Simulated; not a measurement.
# ZnCdS₂: electron bands

ZnCdS₂ in the tetragonal space group P4̄m2, a = 3.928 Å and c = 5.654 Å. The bands below were computed with PBEsol (a plane-wave cutoff of 420 eV and 8 × 8 × 6 k-points). Dots are the computed points. Zero is the top of the valence band.

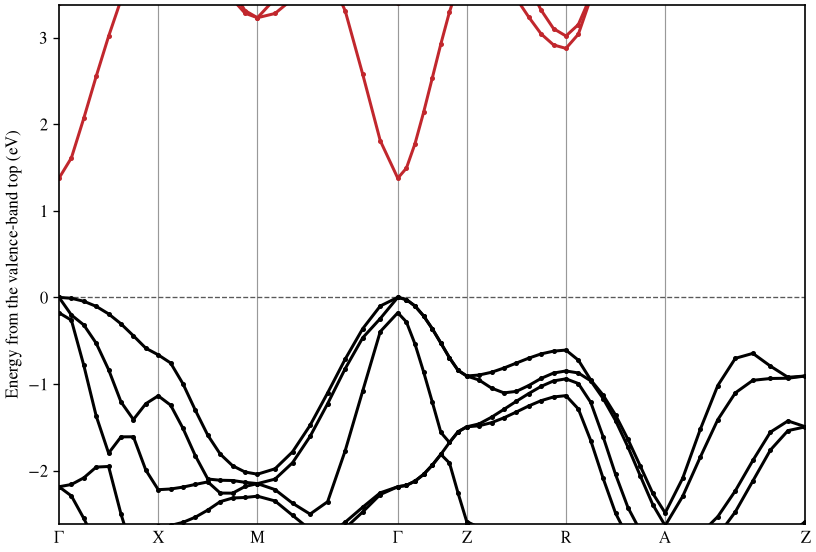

Both band edges lie at Γ on this path. The smallest gap on the path, 1.38 eV, is a vertical one to within 0.01 eV. PBEsol as a rule gives too small a gap, so the measured one is probably larger. Spin–orbit coupling isn't included. Whether ZnCdS₂ takes this structure at room conditions isn't tested here.

```
point  highest filled (eV)  lowest empty (eV)  difference (eV)
    Γ                 0.00               1.38             1.38
    X                −0.66               4.18             4.85
    M                −2.04               3.23             5.27
    Z                −0.91               3.80             4.71
    R                −0.61               2.88             3.48
    A                −2.49               5.36             7.85
```

Some of these levels lie outside the frame of the plot.

Run times and hardware (PBEsol, ZnCdS2, 4 atoms, k-mesh 8×8×6, cutoff 420 eV), all on 2 threads of Arm Neoverse V2, shared host:

| run | dense mesh | wall time |
| --- | --- | --- |
| cell relaxation | – | 25 s |
| SCF, dense-mesh levels and bands, from a saved state | 14×14×10 | 35 s |
